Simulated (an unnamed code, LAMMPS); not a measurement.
# Settings and their price: glassy 77ZrO2-23SiO2 (mol %) (90 atoms)

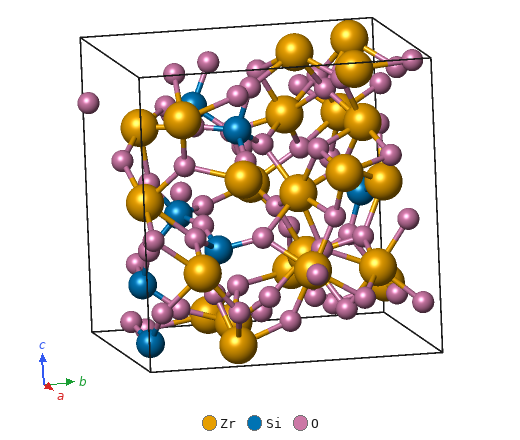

The cell (zirconium orange, silicon blue, oxygen pink). Bonds to atoms that aren't drawn are left out. Some periodic images of atoms are drawn too.

Density of this cell: 4.60 g/cm³. The cell holds 90 atoms: 23 Zr, 7 Si and 60 O. Cell: a = 10.551 Å, b = 10.551 Å, c = 10.551 Å, α = 90.0°, β = 90.0°, γ = 90.0°. 90 atoms (23 Zr, 7 Si, 60 O) placed at random at 4.39 g/cm³, melted at 4000 K for 10 ps at fixed volume with the Morse and Coulomb pair potential with partial charges (Pedone, Malavasi, Menziani, Cormack and Segre, J. Phys. Chem. B 110, 11780 (2006)). Quenched from 1800 K to 300 K at 50 K/ps and fixed volume, held 10 ps at zero pressure, then minimised at fixed cell.

Geometry: as built.

Reference run: Kohn-Sham DFT, PBE, PAW (set soft_2), plane waves (unnamed code), cutoff 420 eV, Γ point, fixed occupations.

- r.m.s. force component: 0.759 eV/Å
- pressure: 1.975 GPa
- gap (highest filled to lowest empty level): 3.197 eV
- SCF cycles: 10
- time: 27 s on 4 threads of Arm Neoverse V1, shared host

Q: Estimate how much each variant changes the results, and its time and memory.
- functional LDA
- cutoff 500 eV
- own harder PAW set (930 eV)
- accuracy low
- k-mesh 2×2×2
- functional r2SCAN (500 eV)
- r2SCAN+rVV10 (500 eV)
- cutoff 300 eV

Differences are against the plane-wave reference (Kohn-Sham DFT, PBE, PAW (set soft_2), plane waves), whose r.m.s. force component is 0.759 eV/Å. Energies are set beside the reference only for runs with its functional, potentials and electron count. The program adds a Pulay correction for the finite basis to its stress, so pressure follows the cutoff otherwise than in a code without one. Times are for 4 threads of Arm Neoverse V1, shared host. The reference's time includes ELF and grids, which some other runs skip.

| run | Δ force, r.m.s. (meV/Å) | share of r.m.s. force (%) | Δ energy (meV/atom) | Δ pressure (GPa) | Δ gap (eV) | cycles | time | host memory (GiB) |
| --- | --- | --- | --- | --- | --- | --- | --- | --- |
| reference | - | - | - | - | - | 10 | 27 s | 1.6 |
| functional LDA | 132 | 17.5 | - | -9.45 | -0.0617 | 11 | 25 s | 1.6 |
| cutoff 500 eV | 0.955 | 0.126 | -3.42 | -0.0051 | 2.0e-4 | 10 | 30 s | 2.0 |
| own harder PAW set (930 eV) | 3.83 | 0.505 | - | -0.0432 | -2.0e-4 | 15 | 88 s | 4.9 |
| accuracy low | 0 | 0 | 0 | 0 | 0 | 10 | 25 s | 1.6 |
| k-mesh 2×2×2 | 14.6 | 1.93 | -1.22 | -0.0092 | -0.0669 | 10 | 4.1 min | 5.8 |
| functional r2SCAN (500 eV) | 109 | 14.3 | - | -3.74 | 0.423 | 10 | 53 s | 3.4 |
| r2SCAN+rVV10 (500 eV) | 97.2 | 12.8 | - | -4.81 | 0.418 | 10 | 2.3 min | 4.4 |
| cutoff 300 eV | 37.1 | 4.89 | 305 | -0.0508 | -0.0104 | 11 | 17 s | 1.2 |

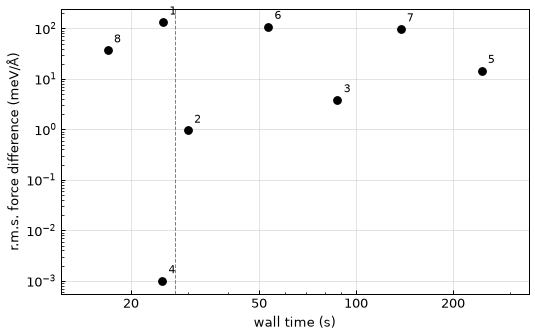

Force difference from the reference against wall time; the dashed line marks the reference's time. Points: 1 functional LDA; 2 cutoff 500 eV; 3 own harder PAW set (930 eV); 4 accuracy low; 5 k-mesh 2×2×2; 6 functional r2SCAN (500 eV); 7 r2SCAN+rVV10 (500 eV); 8 cutoff 300 eV.

Accuracy low had no effect here: forces stay within 0.002 meV/Å and the energy within 0.002 meV/atom. Among the changes of functional, dispersion, potentials or spin set against this reference, functional LDA moves the forces most, by 132 meV/Å r.m.s. (17 %). Among numerical settings that move the forces the force difference runs from 0.95 meV/Å (cutoff 500 eV) to 37 meV/Å (cutoff 300 eV). The tighter setting k-mesh 2×2×2 moves forces by 1.9 %, so the reference isn't converged in that respect. 

[Hosts, paths, dates, database ids (printed as entryN), source tags and the programs' standing remarks are cut or masked in the printed files.]
